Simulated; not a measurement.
Molecular dynamics of CH5InO2 (part 1 of 2)

The run: molecular dynamics of CH5InO2, SMILES O[CH2][InH][OH]. Method and program: RKS PBE/def2-SVP.

The geometry comes from this level: PBE0-D4/def2-TZVP. Figures and captions count atoms from 1; the log counts them from 0 in places.

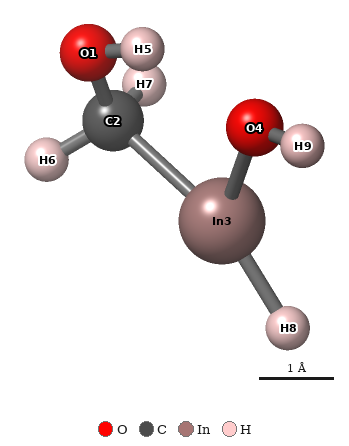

Fig. 1: The starting structure (ball-and-stick view, seen at a tilt; atoms are numbered from 1 in the order of the input). Sticks mark near contacts.

Results in brief:

| quantity | value |
| --- | --- |
| outcome | finished |
| mean temperature over the second half | 771 K |
| trajectory | 30 steps, 30 fs |
| ensemble | nvt_langevin |
| temperature in the input | 1000 K |
| time step | 1 fs |
| potential energy (last step) | −10375.0972 eV |
| SCF solution under orbital rotations (last step) | stable |
| largest force (length of the vector) (last step) | 3.008 eV/Å |
| dipole moment (last step) | 2.08 D |
| hardware | 4 threads of Arm Neoverse V1, 23 GiB of memory available, shared host |
| wall time | 26 s (CPU time 92 s) |
| peak memory | 0.14 GiB |

So short a trajectory is not equilibrated. The logged temperature at the start can lie below the typed one, since it is counted over all degrees of freedom.

Input:
```yaml
crystal:
  periodic: [false, false, false]
  atoms:
    - {symbol: O, position_ang: [0.932213, 1.390926, -0.422271]}
    - {symbol: C, position_ang: [0.052817, 1.139391, 0.641814]}
    - {symbol: In, position_ang: [-0.496954, -0.948973, 0.578436]}
    - {symbol: O, position_ang: [0.114427, -1.116949, -1.338526]}
    - {symbol: H, position_ang: [0.796306, 0.721106, -1.108901]}
    - {symbol: H, position_ang: [0.542105, 1.395570, 1.584556]}
    - {symbol: H, position_ang: [-0.863273, 1.742037, 0.572830]}
    - {symbol: H, position_ang: [-1.147453, -2.361577, 1.278095]}
    - {symbol: H, position_ang: [0.069811, -1.961530, -1.786033]}
basis:
  gaussian: {orbitals: def2-SVP}
hamiltonian: {xc: {name: PBE}}
md: {timestep: 1 fs, n_steps: 30, ensemble: nvt_langevin, temperature: 1000, initial_velocities: maxwell_boltzmann, friction: 0.01, seed: 184}
```

Run as:
```bash
dft run in.yaml --threads 4 --pin off --events-out ev --progress --plain --max-ram 10444MiB
```

What the program printed:
```
Functional definition: PBE
  name "PBE"
  cite "Perdew, Burke & Ernzerhof, Phys. Rev. Lett. 77, 3865 (1996) doi:10.1103/PhysRevLett.77.3865"
  parent pbe
  parameter kappa = 0.804
  parameter beta = 0.06672455060314922
  exchange = pbe_x(kappa = kappa, mu = beta*pi^2/3)
  correlation = pbe_c(beta = beta)
1050 factors; their error is unknown
mean field evaluation 1: about -10361.8485 eV, gradient 8.1e1 eV
mean field evaluation 2: about -10197.9023 eV, gradient 2.3e2 eV
mean field evaluation 4: about -10373.8829 eV, gradient 2.9e1 eV
mean field evaluation 8: about -10375.8128 eV, gradient 4.1e-1 eV
mean field evaluation 16: about -10375.7847 eV, gradient 4.6e-5 eV
mean field -10375.78471627 eV, -381.3030553635 hartree, gradient 4.6e-5 eV, S^2 0.000000; 0 other end points of the search recorded, 0 dependent functions left out
the calculation of the forces begins
reference -10375.78476110 eV, -381.3030570110 hartree; 24, 24 occupied and 69, 69 virtual orbitals, 1050 factors
md step     0: t =     0.00 fs  T =   888.9 K  F+E_penalty+E_count = -10375.78471627 eV  E_kin = 1.034080 eV  (27 SCF iters)
these checks for a lower state are left out or cut short: starts, cluster_reference, orbital_swaps, neighbouring_geometries, increment
1050 factors; their error is unknown
mean field -10375.67070202 eV, -381.2988654170 hartree, gradient 2.4e-5 eV, S^2 0.000000; 0 other end points of the search recorded, 0 dependent functions left out
the calculation of the forces begins
reference -10375.67074668 eV, -381.2988670582 hartree; 24, 24 occupied and 69, 69 virtual orbitals, 1050 factors
md step     1: t =     1.00 fs  T =   804.3 K  F+E_penalty+E_count = -10375.67070202 eV  E_kin = 0.935728 eV  (29 SCF iters)
[... from here on the SCF iterations and repeated set-up lines of each step are left out, up to the last step ...]
md step     2: t =     2.00 fs  T =   736.3 K  F+E_penalty+E_count = -10375.57842238 eV  E_kin = 0.856534 eV  (29 SCF iters)
md step     3: t =     3.00 fs  T =   769.7 K  F+E_penalty+E_count = -10375.68531754 eV  E_kin = 0.895387 eV  (29 SCF iters)
md step     4: t =     4.00 fs  T =   913.4 K  F+E_penalty+E_count = -10375.71083736 eV  E_kin = 1.062581 eV  (30 SCF iters)
md step     5: t =     5.00 fs  T =   846.2 K  F+E_penalty+E_count = -10375.59280245 eV  E_kin = 0.984377 eV  (30 SCF iters)
md step     6: t =     6.00 fs  T =   824.2 K  F+E_penalty+E_count = -10375.49089526 eV  E_kin = 0.958785 eV  (29 SCF iters)
md step     7: t =     7.00 fs  T =   886.3 K  F+E_penalty+E_count = -10375.47693521 eV  E_kin = 1.031073 eV  (29 SCF iters)
md step     8: t =     8.00 fs  T =   972.5 K  F+E_penalty+E_count = -10375.52475235 eV  E_kin = 1.131353 eV  (29 SCF iters)
md step     9: t =     9.00 fs  T =  1115.0 K  F+E_penalty+E_count = -10375.57793926 eV  E_kin = 1.297084 eV  (29 SCF iters)
md step    10: t =    10.00 fs  T =  1084.3 K  F+E_penalty+E_count = -10375.55288124 eV  E_kin = 1.261449 eV  (29 SCF iters)
md step    11: t =    11.00 fs  T =   941.9 K  F+E_penalty+E_count = -10375.40149988 eV  E_kin = 1.095785 eV  (29 SCF iters)
md step    12: t =    12.00 fs  T =   860.0 K  F+E_penalty+E_count = -10375.37424803 eV  E_kin = 1.000426 eV  (29 SCF iters)
md step    13: t =    13.00 fs  T =   901.5 K  F+E_penalty+E_count = -10375.45443441 eV  E_kin = 1.048760 eV  (29 SCF iters)
md step    14: t =    14.00 fs  T =   816.4 K  F+E_penalty+E_count = -10375.43014012 eV  E_kin = 0.949717 eV  (29 SCF iters)
md step    15: t =    15.00 fs  T =   854.5 K  F+E_penalty+E_count = -10375.33531869 eV  E_kin = 0.994110 eV  (29 SCF iters)
md step    16: t =    16.00 fs  T =   759.0 K  F+E_penalty+E_count = -10375.26332419 eV  E_kin = 0.882921 eV  (29 SCF iters)
md step    17: t =    17.00 fs  T =   808.3 K  F+E_penalty+E_count = -10375.24454568 eV  E_kin = 0.940363 eV  (29 SCF iters)
md step    18: t =    18.00 fs  T =   824.9 K  F+E_penalty+E_count = -10375.25573969 eV  E_kin = 0.959644 eV  (28 SCF iters)
md step    19: t =    19.00 fs  T =   869.8 K  F+E_penalty+E_count = -10375.30327863 eV  E_kin = 1.011823 eV  (30 SCF iters)
md step    20: t =    20.00 fs  T =   922.6 K  F+E_penalty+E_count = -10375.30192079 eV  E_kin = 1.073274 eV  (31 SCF iters)
md step    21: t =    21.00 fs  T =   807.4 K  F+E_penalty+E_count = -10375.16585162 eV  E_kin = 0.939230 eV  (30 SCF iters)
md step    22: t =    22.00 fs  T =   689.8 K  F+E_penalty+E_count = -10375.10051667 eV  E_kin = 0.802478 eV  (29 SCF iters)
md step    23: t =    23.00 fs  T =   802.9 K  F+E_penalty+E_count = -10375.24012635 eV  E_kin = 0.934078 eV  (30 SCF iters)
md step    24: t =    24.00 fs  T =   867.0 K  F+E_penalty+E_count = -10375.29262326 eV  E_kin = 1.008627 eV  (31 SCF iters)
md step    25: t =    25.00 fs  T =   789.9 K  F+E_penalty+E_count = -10375.21845690 eV  E_kin = 0.918945 eV  (31 SCF iters)
md step    26: t =    26.00 fs  T =   701.1 K  F+E_penalty+E_count = -10375.16577344 eV  E_kin = 0.815641 eV  (30 SCF iters)
md step    27: t =    27.00 fs  T =   643.4 K  F+E_penalty+E_count = -10375.14533560 eV  E_kin = 0.748509 eV  (31 SCF iters)
md step    28: t =    28.00 fs  T =   647.5 K  F+E_penalty+E_count = -10375.11022687 eV  E_kin = 0.753253 eV  (31 SCF iters)
md step    29: t =    29.00 fs  T =   658.7 K  F+E_penalty+E_count = -10375.07194935 eV  E_kin = 0.766271 eV  (31 SCF iters)
these checks for a lower state are left out or cut short: starts, cluster_reference, orbital_swaps, neighbouring_geometries, increment
1050 factors; their error is unknown
mean field -10375.09714701 eV, -381.2777876593 hartree, gradient 2.6e-5 eV, S^2 0.000000; 0 other end points of the search recorded, 0 dependent functions left out
the calculation of the forces begins
reference -10375.09719056 eV, -381.2777892595 hartree; 24, 24 occupied and 69, 69 virtual orbitals, 1050 factors
1050 factors; their error is unknown
mean field evaluation 256: about -10375.1252 eV, gradient 1.5e-1 eV
mean field -10375.09714701 eV, -381.2777876593 hartree, gradient 2.6e-5 eV, S^2 0.000000; 1 other end points of the search recorded, 0 dependent functions left out
the calculation of the forces begins
reference -10375.09719056 eV, -381.2777892595 hartree; 24, 24 occupied and 69, 69 virtual orbitals, 1050 factors
md step    30: t =    30.00 fs  T =   683.4 K  F+E_penalty+E_count = -10375.09714701 eV  E_kin = 0.794984 eV  (29 SCF iters)
```

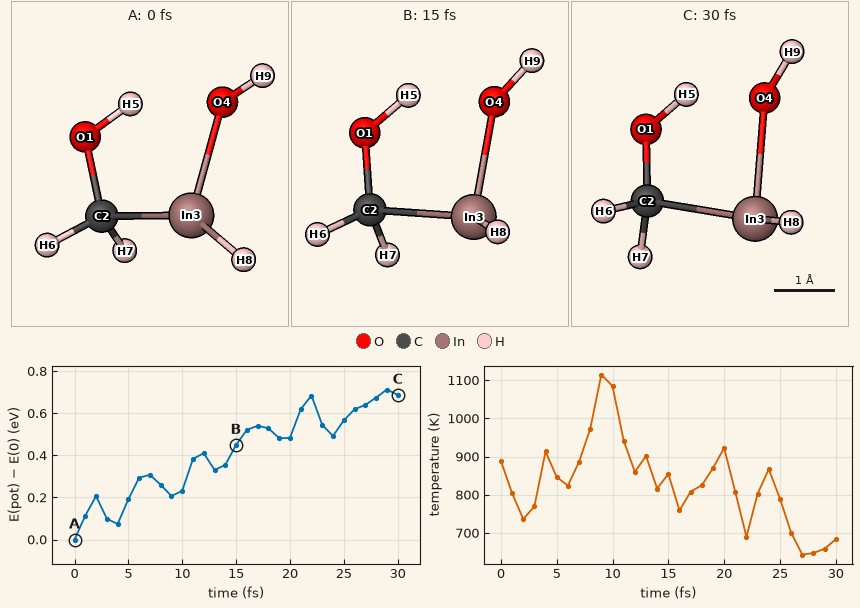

Fig. 2: Frames of the molecular dynamics (ball-and-stick, seen at a tilt) above the curves, on which the letters mark them. The trajectory kept here has 31 frames over 30 fs. The temperature starts at 889 K, ranges from 643 to 1115 K and averages 771 K over the second half. The potential energy ends 0.688 eV above its first value. After an unweighted best fit of the last frame on the first, the root-mean-square displacement is 0.37 Å.

```
Total energy: -10375.09719056 eV, -381.2777892595 hartree
Atom 0 at     1.043928     1.475063    -0.695944 Å, force    -0.667034    -2.577403    -1.399502 eV/Å
Atom 1 at     0.565676     1.206473     0.520161 Å, force    -1.731750     1.669819     1.464248 eV/Å
Atom 2 at    -0.512050    -1.000036     0.718767 Å, force     0.766251     0.482256    -0.610396 eV/Å
Atom 3 at     0.252439    -0.952471    -1.263483 Å, force     0.594042    -0.588867    -0.803883 eV/Å
Atom 4 at     1.032766     0.454292    -1.169311 Å, force    -0.268014     1.581022     0.650403 eV/Å
Atom 5 at     1.292291     0.930257     1.263793 Å, force     1.107869    -0.693803     0.960779 eV/Å
Atom 6 at    -0.058840     2.064657     1.048802 Å, force     0.657101    -1.224771    -1.155936 eV/Å
Atom 7 at    -0.494787    -2.734229     1.219173 Å, force    -0.231666     0.407974    -0.071548 eV/Å
Atom 8 at     0.438145    -1.696033    -1.909126 Å, force    -0.226799     0.943774     0.965835 eV/Å
Dipole moment:    -0.114081    -0.344570     0.235791 e Å
```

Trajectory as extended XYZ (Å, eV, eV/Å), 31 frames, from step=0 to step=30:
```
9
Properties=species:S:1:pos:R:3:forces:R:3 step=0 time_fs=0.0 energy=-10375.78472 temperature=888.9
O     0.9322    1.3909   -0.4223    0.3231   0.4363   0.3678
C     0.0528    1.1394    0.6418    0.3953   0.0664  -0.6382
In   -0.4970   -0.9490    0.5784   -0.2071  -0.1238   0.5330
O     0.1144   -1.1169   -1.3385    0.2647   0.7808  -0.1948
H     0.7963    0.7211   -1.1089   -0.2027  -0.5268  -0.4950
H     0.5421    1.3956    1.5846    0.1961   0.1063   0.6058
H    -0.8633    1.7420    0.5728   -0.6023   0.2674   0.0678
H    -1.1475   -2.3616    1.2781   -0.1295  -0.2960   0.1196
H     0.0698   -1.9615   -1.7860   -0.0375  -0.7106  -0.3660
9
Properties=species:S:1:pos:R:3:forces:R:3 step=1 time_fs=1.0 energy=-10375.67070 temperature=804.3
O     0.9348    1.3924   -0.4360    0.7218   2.7851   2.7051
C     0.0702    1.1463    0.6351    0.2680   0.3602   0.1009
In   -0.4996   -0.9500    0.5795   -0.2147  -0.3164   0.6970
O     0.1114   -1.1195   -1.3312    0.2729   0.6590  -0.3542
H     0.8013    0.7513   -1.0712   -0.6360  -2.8748  -2.9431
H     0.5843    1.3997    1.5909   -0.1418  -0.0683   0.0147
H    -0.8598    1.7564    0.5929   -0.1775   0.0661   0.0451
H    -1.1016   -2.4034    1.3043   -0.0503  -0.0131   0.0079
H     0.0796   -1.9569   -1.7981   -0.0424  -0.5979  -0.2735
9
Properties=species:S:1:pos:R:3:forces:R:3 step=2 time_fs=2.0 energy=-10375.57842 temperature=736.3
O     0.9384    1.3947   -0.4482    0.8534   3.6362   3.3895
C     0.0875    1.1523    0.6282    0.1763   0.6388   0.7931
In   -0.5020   -0.9512    0.5809   -0.2107  -0.4874   0.8767
O     0.1084   -1.1212   -1.3244    0.2788   0.1054  -0.7857
H     0.8010    0.7513   -1.0575   -0.7813  -3.7608  -3.7866
H     0.6306    1.4013    1.5961   -0.4939  -0.2126  -0.4982
H    -0.8548    1.7709    0.6104    0.2091  -0.1272   0.0283
H    -1.0548   -2.4459    1.3246    0.0004   0.2367  -0.0956
H     0.0865   -1.9595   -1.8158   -0.0321  -0.0290   0.0784
9
Properties=species:S:1:pos:R:3:forces:R:3 step=3 time_fs=3.0 energy=-10375.68532 temperature=769.7
O     0.9431    1.3988   -0.4580    0.4433   1.6900   1.4096
C     0.1052    1.1581    0.6222    0.0090   0.7865   1.1760
In   -0.5041   -0.9525    0.5828   -0.1905  -0.6056   1.0811
O     0.1056   -1.1213   -1.3182    0.3002  -0.4599  -1.2619
H     0.7944    0.7145   -1.0772   -0.3599  -1.8669  -1.9712
H     0.6687    1.4034    1.5934   -0.6727  -0.2866  -0.7014
H    -0.8473    1.7822    0.6265    0.4710  -0.2678  -0.0064
H    -1.0066   -2.4863    1.3386    0.0209   0.4320  -0.1850
H     0.0908   -1.9628   -1.8334   -0.0211   0.5782   0.4593
9
Properties=species:S:1:pos:R:3:forces:R:3 step=4 time_fs=4.0 energy=-10375.71084 temperature=913.4
O     0.9481    1.4041   -0.4668   -0.0482  -0.7215  -0.8337
C     0.1237    1.1645    0.6186   -0.2958   0.8223   1.1222
In   -0.5061   -0.9540    0.5855   -0.1502  -0.6648   1.2904
O     0.1036   -1.1213   -1.3120    0.3312  -0.7762  -1.6038
H     0.7839    0.6605   -1.1166    0.1307   0.4683   0.1559
H     0.6955    1.4076    1.5771   -0.5871  -0.2926  -0.5005
H    -0.8338    1.7953    0.6455    0.6101  -0.3813  -0.0714
H    -0.9565   -2.5227    1.3537    0.0200   0.5850  -0.2684
H     0.0933   -1.9612   -1.8492   -0.0106   0.9606   0.7094
9
Properties=species:S:1:pos:R:3:forces:R:3 step=5 time_fs=5.0 energy=-10375.59280 temperature=846.2
O     0.9527    1.4099   -0.4760   -0.3249  -2.0996  -2.0631
C     0.1437    1.1710    0.6159   -0.6669   0.7580   0.8686
In   -0.5080   -0.9559    0.5890   -0.0767  -0.6477   1.4546
O     0.1038   -1.1218   -1.3055    0.3650  -0.8190  -1.7715
H     0.7759    0.6132   -1.1561    0.3807   1.7673   1.3403
H     0.7142    1.4108    1.5575   -0.3308  -0.2624  -0.1253
H    -0.8157    1.8061    0.6693    0.6584  -0.4467  -0.1718
H    -0.9049   -2.5499    1.3691   -0.0054   0.6734  -0.3277
H     0.0947   -1.9530   -1.8616    0.0006   1.0767   0.7960
9
Properties=species:S:1:pos:R:3:forces:R:3 step=6 time_fs=6.0 energy=-10375.49090 temperature=824.2
O     0.9573    1.4150   -0.4866   -0.4205  -2.5781  -2.4478
C     0.1647    1.1778    0.6146   -0.9727   0.5709   0.5530
In   -0.5101   -0.9580    0.5931    0.0326  -0.5857   1.5188
O     0.1062   -1.1227   -1.2996    0.3907  -0.5409  -1.6672
H     0.7785    0.5868   -1.1814    0.4167   2.2072   1.7827
H     0.7289    1.4115    1.5424    0.0010  -0.2204   0.2581
H    -0.7924    1.8111    0.6969    0.5963  -0.4170  -0.2968
H    -0.8541   -2.5696    1.3806   -0.0457   0.7142  -0.3567
H     0.0993   -1.9384   -1.8668    0.0016   0.8497   0.6559
9
Properties=species:S:1:pos:R:3:forces:R:3 step=7 time_fs=7.0 energy=-10375.47694 temperature=886.3
O     0.9609    1.4183   -0.4988   -0.3836  -2.5131  -2.4103
C     0.1853    1.1863    0.6138   -1.1252   0.2065   0.2110
In   -0.5126   -0.9600    0.5976    0.1787  -0.4846   1.4595
O     0.1102   -1.1234   -1.2953    0.3975   0.0079  -1.2873
H     0.7931    0.5850   -1.1911    0.3208   2.1818   1.8366
H     0.7465    1.4089    1.5276    0.3538  -0.1708   0.6492
H    -0.7616    1.8116    0.7255    0.3687  -0.2511  -0.4155
H    -0.8024   -2.5807    1.3897   -0.0973   0.7073  -0.3535
H     0.1110   -1.9175   -1.8685   -0.0135   0.3162   0.3101
9
Properties=species:S:1:pos:R:3:forces:R:3 step=8 time_fs=8.0 energy=-10375.52475 temperature=972.5
O     0.9637    1.4204   -0.5122   -0.2405  -2.0150  -2.0756
C     0.2063    1.1960    0.6121   -1.1101  -0.2080   0.0379
In   -0.5152   -0.9623    0.6021    0.3509  -0.3299   1.2997
O     0.1149   -1.1225   -1.2927    0.3670   0.7256  -0.6974
H     0.8141    0.6052   -1.1878    0.1556   1.7822   1.5746
H     0.7713    1.4039    1.5169    0.5910  -0.1535   0.8598
H    -0.7263    1.8124    0.7500    0.0682  -0.0194  -0.4892
H    -0.7495   -2.5822    1.3944   -0.1581   0.6401  -0.3123
H     0.1255   -1.8949   -1.8653   -0.0240  -0.4221  -0.1975
9
Properties=species:S:1:pos:R:3:forces:R:3 step=9 time_fs=9.0 energy=-10375.57794 temperature=1115.0
O     0.9666    1.4214   -0.5273   -0.0313  -0.9167  -1.1914
C     0.2283    1.2047    0.6101   -0.8507  -0.5716   0.1458
In   -0.5176   -0.9648    0.6069    0.5143  -0.1606   1.1124
O     0.1186   -1.1197   -1.2894    0.3162   1.3591  -0.1457
H     0.8380    0.6411   -1.1726   -0.0730   0.8003   0.8099
H     0.8024    1.3945    1.5171    0.6183  -0.1948   0.7104
H    -0.6874    1.8148    0.7708   -0.2522   0.2371  -0.5165
H    -0.6965   -2.5805    1.3945   -0.2178   0.5497  -0.2476
H     0.1373   -1.8737   -1.8618   -0.0239  -1.1025  -0.6773
```
